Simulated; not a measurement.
# GeAs+ (singlet): one geometry, many settings

Aim: run GeAs+ (singlet) at one geometry under a spread of methods and options, and see what each costs and gives.

Program: an electronic-structure code, Gaussian basis. Level of theory: the settings change from run to run. These are calculated values, not measurements.

10 further runs of the same task are left out: 4 that didn't finish, 6 set aside as unsound or not needed.

### 1 The geometry

The geometry is a PBE0/def2-TZVP stationary point (not a proven minimum). No spin-orbit coupling is included. The filled d shell of Ge, As may be among the frozen orbitals whatever the setting's name suggests; the logs give the count.

2 atoms, charge 1, spin multiplicity 1.

Atoms are counted from 1 here; the program's logs count them from 0.

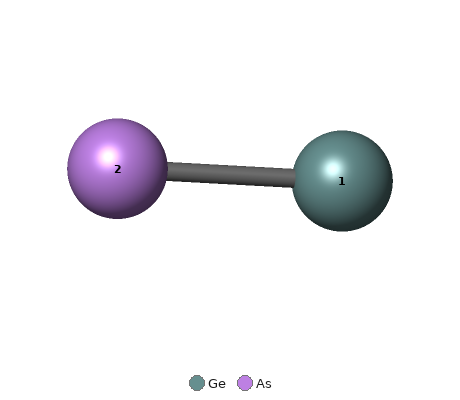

The geometry (germanium teal, arsenic purple); atoms are numbered from 1 in the order of the file.

### 2 CASSCF(2,5)/cc-pVDZ

in.yaml

```yaml
crystal:
  periodic: [false, false, false]
  atoms:
    - {symbol: Ge, position_ang: [0.000000, 0.000000, 0.000000]}
    - {symbol: As, position_ang: [0.000000, 0.000000, 2.416100]}
basis:
  gaussian: {orbitals: cc-pVDZ}
total_charge: 1
correlation: {active_space: {window: {electrons: 2, orbitals: 5}, states: [{multiplicity: 1, weights: [0.5, 1, 1]}]}}
```

Started as:

```sh
> dft run in.yaml --threads 1 --pin off --events-out ev --progress --plain --max-ram 2393MiB
```

The log of the run:

```text
Functional definition: HF
  name "HF"
  cite "Fock, Z. Phys. 61, 126 (1930) doi:10.1007/BF01340294"
  parent pbe
  exchange = exact_x
  correlation = 0
1048 factors; integrals over basis functions are off by at most 1.3e-7 eV
mean field evaluation 1: about -117257.8719 eV, gradient 1.0e1 eV
mean field evaluation 2: about -117257.9283 eV, gradient 1.0e1 eV
mean field evaluation 4: about -117258.4423 eV, gradient 1.0e0 eV
mean field evaluation 8: about -117258.4521 eV, gradient 3.5e-3 eV
mean field evaluation 16: about -117233.3606 eV, gradient 2.8e1 eV
mean field evaluation 32: about -117258.2817 eV, gradient 4.7e0 eV
mean field evaluation 64: about -117249.7922 eV, gradient 1.8e1 eV
mean field evaluation 96: about -117258.4396 eV, gradient 9.0e-1 eV
mean field -117258.45214321 eV, -4309.1686356296 hartree, gradient 2.5e-6 eV, S^2 0.000000; 6 other end points of the search recorded, 0 dependent functions left out
reference -117258.45214321 eV, -4309.1686356296 hartree; 32, 32 occupied and 22, 22 virtual orbitals, 1048 factors
state -117259.21022081 eV, -4309.1964944674 hartree
state -117259.19816285 eV, -4309.1960513456 hartree
state -117258.67059961 eV, -4309.1766637542 hartree
Total energy: -117258.98954915 eV, -4309.1883849334 hartree
```

It took 11 s on 1 thread of Arm Neoverse V1, shared host.

From the report: 25 determinants; active occupations (of the averaged states) 0.97, 0.93, 0.05, 0.05, 0.00.

### 3 MP2 on UHF/cc-pVDZ

in.yaml

```yaml
crystal:
  periodic: [false, false, false]
  atoms:
    - {symbol: Ge, position_ang: [0.000000, 0.000000, 0.000000]}
    - {symbol: As, position_ang: [0.000000, 0.000000, 2.416100]}
basis:
  gaussian: {orbitals: cc-pVDZ, fitting: {mean_field: def2-universal-jkfit}}
total_charge: 1
magnetization: {spin_polarized: true, initial_magnetization: 0}
hamiltonian: {pseudopotentials: {relativity: scalar}}
correlation: {method: mp2, electrons: outside_noble_gas}
output: {forces: true}
```

Same command.

The log of the run, cut to the lines that bear on the results:

```text
Functional definition: HF
  name "HF"
  cite "Fock, Z. Phys. 61, 126 (1930) doi:10.1007/BF01340294"
  parent pbe
[...]
532 factors; integrals over basis functions are off by at most 1.3e-2 eV
[...]
mean field -118253.34466735 eV, -4345.7302615293 hartree, gradient 1.8e-6 eV, S^2 1.014400; 25 other end points of the search recorded, 0 dependent functions left out
28 core orbitals not correlated: weight in the atoms' cores, before any rotation towards them, 1.000 or more for the frozen orbitals, at most 0.000 for the correlated occupied ones
reference -118253.34466735 eV, -4345.7302615293 hartree; 4, 4 occupied and 22, 22 virtual orbitals, 532 factors
second order -3.15071158 eV of doubles, -0.00000000 eV of singles
[...]
Total energy: -118256.49537893 eV, -4345.8460480443 hartree
Relativity: scalar
Atom 0 at     0.000000     0.000000     0.000000 Å, force    -0.000000    -0.000000     0.169559 eV/Å
Atom 1 at     0.000000     0.000000     2.416100 Å, force     0.000000     0.000000    -0.169559 eV/Å
Dipole moment:     0.000000    -0.000000    -0.328313 e Å
```

Wall time 21 s (1 thread of Arm Neoverse V1, shared host).

From the report: ⟨S²⟩ of the determinant 1.014 (pure singlet: 0.00). The determinant is far from a pure spin state, so its energy mixes those of several spin states (harmless only where they are near-degenerate, as at dissociation).

### 4 CCSD/cc-pVDZ

Edit in.yaml of step 3 so:

```diff
@@ -9,4 +9,3 @@
 magnetization: {spin_polarized: true, initial_magnetization: 0}
-hamiltonian: {pseudopotentials: {relativity: scalar}}
-correlation: {method: mp2, electrons: outside_noble_gas}
-output: {forces: true}
+hamiltonian: {xc: {name: r2SCAN}}
+correlation: {method: ccsd, electrons: outside_noble_gas}
```

Launched as before.

The log of the run, cut to the lines that bear on the results:

```text
Functional definition: r2SCAN
  name "r2SCAN"
  cite "Furness, Kaplan, Ning, Perdew & Sun, J. Phys. Chem. Lett. 11, 8208 (2020) doi:10.1021/acs.jpclett.0c02405"
  cite "Furness, Kaplan, Ning, Perdew & Sun, J. Phys. Chem. Lett. 11, 9248 (2020) doi:10.1021/acs.jpclett.0c03077"
  parent r2scan
[...]
532 factors; integrals over basis functions are off by at most 1.3e-2 eV
[...]
mean field -117347.54171445 eV, -4312.4426169855 hartree, gradient 1.2e-6 eV, S^2 1.007658; 15 other end points of the search recorded, 0 dependent functions left out
28 core orbitals not correlated: weight in the atoms' cores, before any rotation towards them, 0.999 or more for the frozen orbitals, at most 0.000 for the correlated occupied ones
reference -117258.79796153 eV, -4309.1813442184 hartree; 4, 4 occupied and 22, 22 virtual orbitals, 532 factors
second order -3.50319683 eV of doubles, -0.25145505 eV of singles
cycle   1  -4.12068418 eV  change   -3.8e-1 eV  update   8.4e-2
[...]
cycle  14  -4.40568132 eV  change    2.4e-6 eV  update   2.0e-6
WARN: the results are in doubt because among natural orbitals full CI differs from the method by +0.548 eV
Total energy: -117263.20364286 eV, -4309.3432500207 hartree
In doubt: among natural orbitals full CI differs from the method by +0.548 eV
```

Run time: 50 s. Hardware: 1 thread of Arm Neoverse V1, shared host.

From the report: ⟨S²⟩ of the determinant 1.008 (pure singlet: 0.00); correlation -4.4057 eV; T1 0.022; largest double amplitude 0.15. The determinant is far from a pure spin state, so its energy mixes those of several spin states (harmless only where they are near-degenerate, as at dissociation). The orbitals are Kohn-Sham ones, so correlation energy and T1 don't compare with those on Hartree-Fock orbitals. Mind the lines of doubt at the end of the log.

### 5 BCCD on UHF/cc-pVDZ

in.yaml

```yaml
crystal:
  periodic: [false, false, false]
  atoms:
    - {symbol: Ge, position_ang: [0.000000, 0.000000, 0.000000]}
    - {symbol: As, position_ang: [0.000000, 0.000000, 2.416100]}
basis:
  gaussian: {orbitals: cc-pVDZ}
total_charge: 1
magnetization: {spin_polarized: true, initial_magnetization: 0}
correlation: {method: bccd, electrons: valence, diis_vectors: 12}
accuracy: high
output: {forces: true}
```

The command is unchanged.

The log of the run, cut to the lines that bear on the results:

```text
Functional definition: HF
  name "HF"
  cite "Fock, Z. Phys. 61, 126 (1930) doi:10.1007/BF01340294"
  parent pbe
[...]
1005 factors; integrals over basis functions are off by at most 4.5e-9 eV
[...]
mean field -117259.54058524 eV, -4309.2086351361 hartree, gradient 9.0e-9 eV, S^2 1.014634; 32 other end points of the search recorded, 0 dependent functions left out
determinant -117259.54058524 eV, -4309.2086351361 hartree, with singles and doubles -117264.43762750 eV, -4309.3885981200 hartree
determinant -117259.17788961 eV, -4309.1953063176 hartree, with singles and doubles -117263.83951233 eV, -4309.3666177930 hartree
determinant -117259.05513485 eV, -4309.1907951634 hartree, with singles and doubles -117264.06375037 eV, -4309.3748583890 hartree
determinant -117258.87321414 eV, -4309.1841097006 hartree, with singles and doubles -117263.75239802 eV, -4309.3634164009 hartree
[...]
determinant -117259.05513485 eV, -4309.1907951634 hartree, with singles and doubles -117264.36143813 eV, -4309.3857982122 hartree
18 core orbitals not correlated: weight in the atoms' cores, before any rotation towards them, 1.000 or more for the frozen orbitals, at most 0.000 for the correlated occupied ones
reference -117259.54058524 eV, -4309.2086351361 hartree; 14, 14 occupied and 22, 22 virtual orbitals, 1005 factors
second order -4.01370188 eV of doubles, -0.00000000 eV of singles
cycle   1  -4.89498313 eV  change    1.4e-2 eV  update   1.8e-2
[...]
cycle  23  -4.89091868 eV  change   -1.2e-9 eV  update   2.3e-9
WARN: the results are in doubt because among natural orbitals full CI differs from the method by +0.606 eV
[...]
Total energy: -117264.43150391 eV, -4309.3883730823 hartree
Atom 0 at     0.000000     0.000000     0.000000 Å, force     0.000000     0.000000    -0.076267 eV/Å
Atom 1 at     0.000000     0.000000     2.416100 Å, force    -0.000000    -0.000000     0.076267 eV/Å
Dipole moment:     0.000000     0.000000    -0.346202 e Å
In doubt: among natural orbitals full CI differs from the method by +0.606 eV
```

Wall time 2 min (1 thread of Arm Neoverse V1, shared host); peak memory 0.34 GiB.

From the report: ⟨S²⟩ of the determinant 1.015 (pure singlet: 0.00); correlation -4.8909 eV; largest double amplitude 0.14. The determinant is far from a pure spin state, so its energy mixes those of several spin states (harmless only where they are near-degenerate, as at dissociation). Mind the lines of doubt at the end of the log.

### 6 The runs in one table

 † marks a result that the program doubts.

```tsv
level	correlated	functions	energy (eV)	time
CASSCF(2,5)/cc-pVDZ (mean of several states)		54	-117258.9895	11 s
MP2 on UHF/cc-pVDZ (relativity set)	outside noble gas	54	-118256.4954	21 s
CCSD/cc-pVDZ (on r2SCAN orbitals) †	outside noble gas	54	-117263.2036	50 s
BCCD on UHF/cc-pVDZ †	valence	54	-117264.4315	2 min
```

### 7 Summary of results

| quantity | value |
| --- | --- |
| runs | 4 |
| quickest | CASSCF(2,5)/cc-pVDZ (mean of several states), 11 s |
| slowest | BCCD on UHF/cc-pVDZ †, 2 min |

Total energies in different bases, with other cores or another treatment of relativity can't be set against each other. BCCD on UHF/cc-pVDZ † took 11 times as long as CASSCF(2,5)/cc-pVDZ (mean of several states); the jobs differ in more than the method.
